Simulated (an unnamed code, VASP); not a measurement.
**LaB8: VASP beside the unnamed code**

Aim: how closely do two programs agree when they are given the same cell, functional and k mesh? The structure shown is the end of the VASP relaxation below.

Calculated with the unnamed code; plane waves, with VASP 6.6.1 beside it; single point at PBE.

### 1. The structure

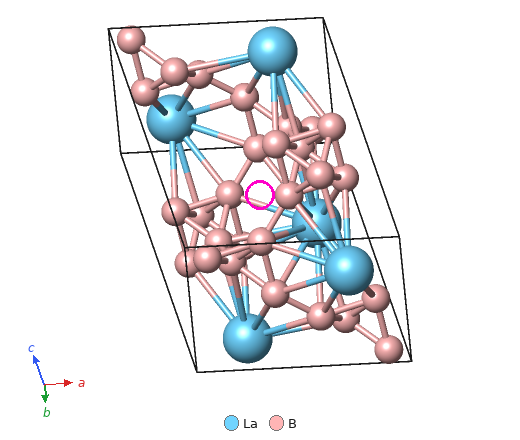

The cell as given, from a free direction (lanthanum blue, boron pink). A ring marks the centre wherever it is empty. Some periodic images of atoms are drawn too.

The cell holds 27 atoms: 3 La and 24 B. Its edges and angles: a = 7.195 Å, b = 7.195 Å, c = 7.195 Å, α = 109.5°, β = 109.5°, γ = 109.5°. It derives from LaB6. Nearest the centre at fractional (0.250, 0.250, 0.000): La1 at 2.08 Å, B23 at 2.22 Å, B14 at 2.22 Å, B19 at 2.23 Å, B20 at 2.23 Å, B26 at 2.23 Å, B24 at 2.23 Å, B13 at 2.23 Å.

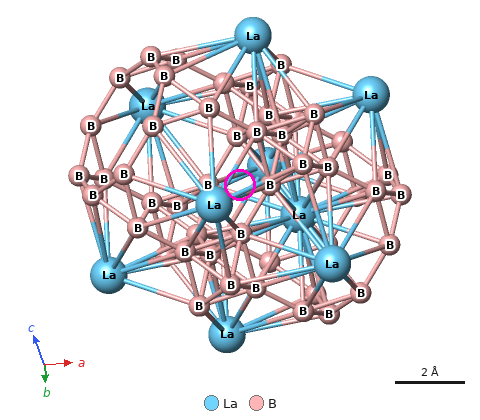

The atoms within 5 Å of the centre. A ring marks the centre wherever it is empty.

### 2. VASP: relaxation, PBE

This run makes the geometry at which the two programs are then compared.

Lines of VASP's logs that name or quote its potential files are left out.

File INCAR:

```
SYSTEM = LaB8
PREC = Normal
ENCUT = 320
EDIFF = 1E-05
NELM = 120
ISMEAR = 1
SIGMA = 0.15
LREAL = Auto
ALGO = Fast
GGA = PE
NBANDS = 72
LASPH = .TRUE.
LORBIT = 11
LWAVE = .FALSE.
LCHARG = .FALSE.
KPAR = 3
IBRION = 2
NSW = 60
ISIF = 2
EDIFFG = -0.05
POTIM = 0.4
MAXMIX = 40
ISYM = 0
```

File POSCAR:

```
LaB8
1.0
   -4.1541656220      4.1541656220      4.1541656220
    4.1541656220     -4.1541656220      4.1541656220
    4.1541656220      4.1541656220     -4.1541656220
La B
3 24
Direct
    0.5027732530      0.5016273335      0.0028097155
    0.5032539156     -0.0020624663      0.4990424037
    0.0022764872      0.4995850410      0.5001063147
    0.6515238564      0.6521634801      0.5007764609
    0.1485866493      0.1472060011      0.4978350309
    0.1495309896      0.6508769256      0.0015371759
    0.6495398592      0.1482767507     -0.0025013464
    0.3553991303      0.3516205936      0.5024516618
    0.8448926319      0.8429135359      0.4889263545
    0.8508980503      0.3493674579     -0.0005020200
    0.3462747616      0.8540497513      0.0024212275
    0.6532922769      0.5065135462      0.6566135413
    0.1465752197     -0.0008342027      0.6449347673
    0.1455401905      0.4986177427      0.1474472900
    0.6476285933     -0.0004099828      0.1476917258
    0.4988669074      0.6491504704      0.6504548910
    0.0029175901      0.1523410149      0.6537138986
    0.0005541721      0.6469626385      0.1499309657
    0.4996212953      0.1544570389      0.1496756826
    0.3460989800      0.4991960770      0.3468063086
    0.8481529462     -0.0022341089      0.3506475275
    0.8492174962      0.4962107369      0.8476753732
    0.3477199565     -0.0034020833      0.8522558686
    0.5022317842      0.3497567774      0.3534209881
    0.0024209202      0.8485189131      0.3497196291
   -0.0043980769      0.3484501456      0.8511862006
    0.5007931693      0.8514621783      0.8485225941
```

File KPOINTS:

```
Automatic mesh
0
Gamma
3 3 3
0 0 0
```

The projector-augmented-wave data sets are La and B (PBE family, release 64).

On the command line:

```
$ mpirun -np 3 vasp_std
```

Numbers of over 12 decimals in the logs are rounded to 6 here.

Log:

```text
[banner, memory and clock lines left out]
running    3 mpi-ranks, on    1 nodes
 distrk:  each k-point on    1 cores,    3 groups
 distr:  one band on    1 cores,    1 groups

 POSCAR found type information on POSCAR LaB
 POSCAR found :  2 types and      27 ions
 LDA part: xc-table for (Slater+PW92), standard interpolation
 POSCAR, INCAR and KPOINTS ok, starting setup
 FFT: planning ... GRIDC
 FFT: planning ... GRID_SOFT
 FFT: planning ... GRID
 WAVECAR not read
 entering main loop
       N       E                     dE             d eps       ncg     rms          rms(c)
DAV:   1     0.906639164267E+03    0.90664E+03   -0.28174E+04  2088   0.121E+03
DAV:   2     0.437071351047E+02   -0.86293E+03   -0.76715E+03  2296   0.321E+02
DAV:   3    -0.184197128591E+03   -0.22790E+03   -0.21903E+03  2792   0.159E+02
DAV:   4    -0.204617105086E+03   -0.20420E+02   -0.20074E+02  3488   0.622E+01
DAV:   5    -0.205892683172E+03   -0.12756E+01   -0.12669E+01  3784   0.160E+01    0.188E+01
RMM:   6    -0.188561823369E+03    0.17331E+02   -0.33379E+01  2766   0.183E+01    0.101E+01
RMM:   7    -0.187106146882E+03    0.14557E+01   -0.33880E+01  2920   0.150E+01    0.447E+00
RMM:   8    -0.186609459744E+03    0.49669E+00   -0.37948E+00  2821   0.886E+00    0.272E+00
RMM:   9    -0.186712707126E+03   -0.10325E+00   -0.14278E+00  2930   0.431E+00    0.135E+00
RMM:  10    -0.186671049862E+03    0.41657E-01   -0.66303E-01  3008   0.287E+00    0.394E-01
RMM:  11    -0.186707163201E+03   -0.36113E-01   -0.31175E-01  3223   0.155E+00    0.431E-01
RMM:  12    -0.186704240028E+03    0.29232E-02   -0.11109E-01  3214   0.100E+00    0.255E-01
RMM:  13    -0.186706596019E+03   -0.23560E-02   -0.10529E-01  3096   0.106E+00    0.687E-02
RMM:  14    -0.186711790133E+03   -0.51941E-02   -0.61253E-02  3425   0.595E-01    0.543E-02
[...]
RMM:  41    -0.186741884301E+03   -0.11323E-03   -0.15885E-03  2475   0.108E-01    0.668E-02
RMM:  42    -0.186741987820E+03   -0.10352E-03   -0.14094E-03  2421   0.104E-01    0.662E-02
RMM:  43    -0.186742077811E+03   -0.89992E-04   -0.12837E-03  2408   0.100E-01    0.631E-02
RMM:  44    -0.186742161424E+03   -0.83613E-04   -0.11509E-03  2375   0.959E-02    0.629E-02
RMM:  45    -0.186742238082E+03   -0.76657E-04   -0.10535E-03  2343   0.906E-02    0.631E-02
RMM:  46    -0.186742285870E+03   -0.47788E-04   -0.93021E-04  2314   0.898E-02    0.514E-02
RMM:  47    -0.186742350804E+03   -0.64934E-04   -0.87598E-04  2257   0.879E-02    0.535E-02
RMM:  48    -0.186742409260E+03   -0.58456E-04   -0.78647E-04  2237   0.819E-02    0.559E-02
[...]
RMM:  87    -0.186743062078E+03   -0.65725E-05   -0.10882E-04  1180   0.255E-02    0.277E-02
RMM:  88    -0.186743065822E+03   -0.37435E-05   -0.10701E-04  1188   0.258E-02    0.239E-02
RMM:  89    -0.186743071065E+03   -0.52427E-05   -0.10325E-04  1203   0.259E-02    0.231E-02
RMM:  90    -0.186743075322E+03   -0.42571E-05   -0.10136E-04  1169   0.241E-02    0.201E-02
RMM:  91    -0.186743079855E+03   -0.45335E-05   -0.96428E-05  1299   0.243E-02
   1 F= -.18674308E+03 E0= -.18674191E+03  d E =-.186743E+03
[... from here on, the cycles between the ionic steps are left out ...]
   2 F= -.18691697E+03 E0= -.18691561E+03  d E =-.173892E+00
   3 F= -.18694491E+03 E0= -.18694338E+03  d E =-.201831E+00
   4 F= -.18698958E+03 E0= -.18698871E+03  d E =-.446702E-01
   5 F= -.18698999E+03 E0= -.18698905E+03  d E =-.450830E-01
   6 F= -.18699805E+03 E0= -.18699726E+03  d E =-.805580E-02
   7 F= -.18699806E+03 E0= -.18699727E+03  d E =-.806216E-02
   8 F= -.18700136E+03 E0= -.18700058E+03  d E =-.330762E-02
   9 F= -.18700137E+03 E0= -.18700059E+03  d E =-.331843E-02
 curvature:  -0.70 expect dE=-0.192E-02 dE for cont linesearch -0.432E-05
 trial: gam= 0.38304 g(F)=  0.275E-02 g(S)=  0.000E+00 ort = 0.247E-03 (trialstep = 0.937E+00)
 search vector abs. value=  0.439E-02
 bond charge predicted
       N       E                     dE             d eps       ncg     rms          rms(c)
DAV:   1    -0.187002319976E+03   -0.94527E-03   -0.16588E-01  2200   0.149E+00    0.959E-02
RMM:   2    -0.187002977663E+03   -0.65769E-03   -0.84608E-03  2592   0.618E-01    0.517E-02
RMM:   3    -0.187003115576E+03   -0.13791E-03   -0.23575E-03  2766   0.174E-01    0.366E-02
RMM:   4    -0.187003123497E+03   -0.79205E-05   -0.50714E-04  2729   0.844E-02    0.200E-02
RMM:   5    -0.187003121380E+03    0.21171E-05   -0.14639E-04  2363   0.525E-02    0.890E-03
RMM:   6    -0.187003124811E+03   -0.34307E-05   -0.60536E-05  1846   0.460E-02
  10 F= -.18700312E+03 E0= -.18700225E+03  d E =-.175020E-02
 trial-energy change:   -0.001750  1 .order   -0.001694   -0.002666   -0.000722
 step:   1.2211(harm=  1.2854)  dis= 0.00428  next Energy=  -187.003236 (dE=-0.186E-02)
 reached required accuracy - stopping structural energy minimisation
```

Parts of OUTCAR (step 2):

```text
ion  position               nearest neighbor table
   1  0.503  0.502  0.003-
   2  0.503  0.998  0.499-
   3  0.002  0.500  0.500-
   4  0.652  0.652  0.501-   9 1.65  12 1.77  16 1.78  24 1.78  20 1.79
   5  0.149  0.147  0.498-   8 1.69  13 1.73  25 1.75  21 1.77  17 1.77
   6  0.150  0.651  0.002-  11 1.66  18 1.75  14 1.75  22 1.76  26 1.78
   7  0.650  0.148  0.997-  10 1.66  27 1.74  15 1.76  23 1.77  19 1.78
   8  0.355  0.352  0.502-   5 1.69  24 1.74  16 1.75  12 1.75  20 1.78
   9  0.845  0.843  0.489-   4 1.65  21 1.72  25 1.74  13 1.77  17 1.82
  10  0.851  0.349  0.999-   7 1.66  26 1.72  14 1.73  18 1.75  22 1.75
  11  0.346  0.854  0.002-   6 1.66  23 1.72  19 1.77  15 1.77  27 1.81
  12  0.653  0.507  0.657-  22 1.65  16 1.75   8 1.75   4 1.77  24 1.78
  13  0.147  0.999  0.645-  23 1.71   5 1.73  25 1.73  17 1.74   9 1.77
  14  0.146  0.499  0.147-  20 1.66  18 1.72  10 1.73  26 1.74   6 1.75
  15  0.648  1.000  0.148-  21 1.68   7 1.76  27 1.76  11 1.77  19 1.78
  16  0.499  0.649  0.650-  27 1.66  12 1.75   8 1.75   4 1.78  20 1.78
  17  0.003  0.152  0.654-  26 1.67  13 1.74   5 1.77  21 1.78   9 1.82
  18  0.001  0.647  0.150-  25 1.66  14 1.72   6 1.75  10 1.75  22 1.78
  19  0.500  0.154  0.150-  24 1.65  23 1.75  11 1.77   7 1.78  15 1.78
  20  0.346  0.499  0.347-  14 1.66   8 1.78  16 1.78   4 1.79  24 1.80
  21  0.848  0.998  0.351-  15 1.68   9 1.72   5 1.77  17 1.78  25 1.78
  22  0.849  0.496  0.848-  12 1.65  26 1.73  10 1.75   6 1.76  18 1.78
  23  0.348  0.997  0.852-  13 1.71  11 1.72  19 1.75  27 1.75   7 1.77
  24  0.502  0.350  0.353-  19 1.65   8 1.74   4 1.78  12 1.78  20 1.80
  25  0.002  0.849  0.350-  18 1.66  13 1.73   9 1.74   5 1.75  21 1.78
  26  0.996  0.348  0.851-  17 1.67  10 1.72  22 1.73  14 1.74   6 1.78
  27  0.501  0.851  0.849-  16 1.66   7 1.74  23 1.75  15 1.76  11 1.81

 Found     14 irreducible k-points:

   k-points           NKPTS =     14   k-points in BZ     NKDIM =     14   number of bands    NBANDS=     72

   dimension x,y,z NGX =    32 NGY =   32 NGZ =   32
   dimension x,y,z NGXF=    64 NGYF=   64 NGZF=   64

   ENCUT  =  320.0 eV  23.52 Ry    4.85 a.u.  10.49 10.49 10.49*2*pi/ulx,y,z

   NELECT =     105.0000    total number of electrons

 k-points in reciprocal lattice and weights: Automatic mesh
   0.00000000  0.00000000  0.00000000       0.037
   0.33333333  0.00000000  0.00000000       0.074
   0.00000000  0.33333333  0.00000000       0.074
   0.00000000  0.00000000  0.33333333       0.074
   0.33333333  0.00000000 -0.33333333       0.074
   0.33333333 -0.33333333  0.00000000       0.074
   0.00000000  0.33333333 -0.33333333       0.074
   0.33333333  0.33333333  0.00000000       0.074
  -0.00000000  0.33333333  0.33333333       0.074
[...]
0.33333333 -0.33333333  0.33333333       0.074
   0.33333333  0.33333333 -0.33333333       0.074

 average (electrostatic) potential at core
       1 -97.9869       2 -97.9845       3 -97.9868       4 -25.3887       5 -25.3874
       6 -25.3798       7 -25.3834       8 -25.3810       9 -25.3829      10 -25.3889
      11 -25.3884      12 -25.3862      13 -25.3774      14 -25.3876      15 -25.3812
      16 -25.3934      17 -25.3814      18 -25.3783      19 -25.3905      20 -25.3815
      21 -25.3911      22 -25.3795      23 -25.3883      24 -25.3775      25 -25.3902
      26 -25.3903      27 -25.3814

 E-fermi :   6.4893

 k-point     1 :       0.0000    0.0000    0.0000
  band No.  band energies     occupation
    ...
     48       4.5463      2.00000
     49       4.5484      2.00000
     50       5.5949      2.00000
     51       5.5984      2.00000
     52       5.6005      2.00000
     53       7.3947     -0.00000
     54       7.3960     -0.00000
     55       7.3991     -0.00000
     56       7.8886     -0.00000
     57       7.8891     -0.00000
    ...

 k-point     2 :       0.3333    0.0000    0.0000
  band No.  band energies     occupation
    ...
     48       4.2539      2.00000
     49       4.5496      2.00000
     50       4.5935      2.00000
     51       4.6924      2.00000
     52       5.3674      2.00000
     53       7.1157     -0.00000
     54       7.2255     -0.00000
     55       7.5171     -0.00000
     56       7.7227     -0.00000
     57       7.9213     -0.00000
    ...

 k-point     3 :       0.0000    0.3333    0.0000
  band No.  band energies     occupation
    ...
     48       4.2538      2.00000
     49       4.5500      2.00000
     50       4.5866      2.00000
     51       4.6980      2.00000
     52       5.3689      2.00000
     53       7.1162     -0.00000
     54       7.2216     -0.00000
     55       7.5141     -0.00000
     56       7.7215     -0.00000
     57       7.9198     -0.00000
    ...

  Total       -2.2419643     -2.1770229     -2.2332900     -0.0372147     -0.0081319     -0.0244126
  in kB      -12.5264460    -12.1636013    -12.4779799     -0.2079285     -0.0454348     -0.1363997
  external PRESSURE =     -12.3893424 kB  Pullay stress =       0.0000000 kB

  energy-cutoff  :      320.00
  volume of cell :      286.76
      direct lattice vectors                 reciprocal lattice vectors
    -4.154165622  4.154165622  4.154165622     0.000000000  0.120361114  0.120361114
     4.154165622 -4.154165622  4.154165622     0.120361114  0.000000000  0.120361114
     4.154165622  4.154165622 -4.154165622     0.120361114  0.120361114  0.000000000

 POSITION                                       TOTAL-FORCE (eV/Angst)
 -----------------------------------------------------------------------------------
     -0.00024      0.00263      4.15411        -0.006577     -0.008471     -0.003788
      4.14766      0.00517      4.15530         0.015746     -0.011454     -0.008231
      4.14895      0.00408      0.00043         0.007232     -0.013879     -0.007011
      2.09115      2.08581      3.31844        -0.005218      0.003970      0.002373
      2.06183      2.06703     -0.83522        -0.000278     -0.017491     -0.021675
      2.08669     -2.08530      3.31469         0.001970     -0.011119      0.017858
      2.06550      6.23703     -0.83897        -0.007574      0.004001     -0.013699
      2.06545      2.06951      0.83561         0.003368     -0.006218     -0.007594
      2.08573      2.08304      4.98998        -0.001376      0.004584     -0.023420
      2.05993      6.24065      0.83174         0.023581     -0.004658      0.006176
      2.09344     -2.09021      4.98529        -0.020487      0.008007      0.012137
      2.09232      3.32071      2.09073        -0.007725     -0.031638     -0.004536
      6.23880     -0.83935      2.06227         0.020409      0.007529      0.008266
      2.06020     -0.83438      2.05970         0.010009     -0.002090      0.008008
      2.06633     -0.84000      6.24132        -0.014754      0.022850      0.003946
      3.32141      2.08711      2.08720        -0.017277     -0.004012     -0.012873
     -0.84005      6.23872      2.06448         0.013806      0.001673      0.022720
     -0.84065      2.06910      6.23861         0.034776     -0.023824     -0.006967
     -0.83223      2.06499      2.06409        -0.015097     -0.011723      0.006015
      2.06394      0.83558      2.06106         0.009573      0.028626      0.014078
      2.05980      0.83137      6.24545         0.022107      0.012942     -0.006191
      2.08751      4.99054      2.08817        -0.002627      0.006216     -0.006984
      6.24695      0.83080      2.06039        -0.016525      0.025797      0.002717
      0.83851      2.06920      2.06743        -0.022143     -0.008610     -0.014504
      0.83040      2.06237      6.24177         0.014583      0.031187      0.000734
      0.83191      6.24197      2.06392        -0.025581     -0.012560     -0.001464
      4.99301      2.08271      2.08114        -0.013922      0.010369      0.033908
 -----------------------------------------------------------------------------------
    total drift:                               -0.023240      0.021168      0.006956

  FREE ENERGIE OF THE ION-ELECTRON SYSTEM (eV)
  ---------------------------------------------------
  free  energy   TOTEN  =      -187.0031248106 eV

  energy  without entropy=     -187.0005017562  energy(sigma->0) =     -187.00225046

 reached required accuracy - stopping structural energy minimisation

 total charge
# of ion       s       p       d       f       tot
--------------------------------------------------
    1        1.996   5.672   0.584   0.192   8.444
    2        1.996   5.672   0.584   0.192   8.444
    3        1.996   5.672   0.584   0.192   8.444
    4        0.704   1.361   0.000   0.000   2.066
    5        0.704   1.361   0.000   0.000   2.065
    6        0.705   1.364   0.000   0.000   2.069
    7        0.705   1.362   0.000   0.000   2.067
    8        0.705   1.363   0.000   0.000   2.068
    9        0.705   1.364   0.000   0.000   2.068
   10        0.705   1.362   0.000   0.000   2.067
   11        0.704   1.362   0.000   0.000   2.066
   12        0.704   1.361   0.000   0.000   2.066
   13        0.705   1.363   0.000   0.000   2.068
   14        0.705   1.363   0.000   0.000   2.067
   15        0.705   1.363   0.000   0.000   2.068
   16        0.704   1.360   0.000   0.000   2.065
   17        0.705   1.363   0.000   0.000   2.067
   18        0.705   1.364   0.000   0.000   2.069
   19        0.704   1.361   0.000   0.000   2.066
   20        0.705   1.363   0.000   0.000   2.067
   21        0.704   1.361   0.000   0.000   2.065
   22        0.705   1.363   0.000   0.000   2.068
   23        0.704   1.361   0.000   0.000   2.065
   24        0.705   1.364   0.000   0.000   2.069
   25        0.704   1.361   0.000   0.000   2.065
   26        0.704   1.362   0.000   0.000   2.066
   27        0.705   1.364   0.000   0.000   2.068
--------------------------------------------------
tot         22.898  49.712   1.752   0.576  74.938

[... 3 further parts left out ...]
```

[end of part 1 of 2]

[Lines on the potential files, build, host, timing and source positions are cut from VASP's logs without a mark.]

[Logs are printed without paths, hosts, clocks, repeated set-up lines and the standing remarks that a program may print on its own settings, such as how far it seeks lower states.]

[Hosts, paths, dates, database ids (printed as entryN), source tags and the programs' standing remarks are cut or masked in the printed files.]
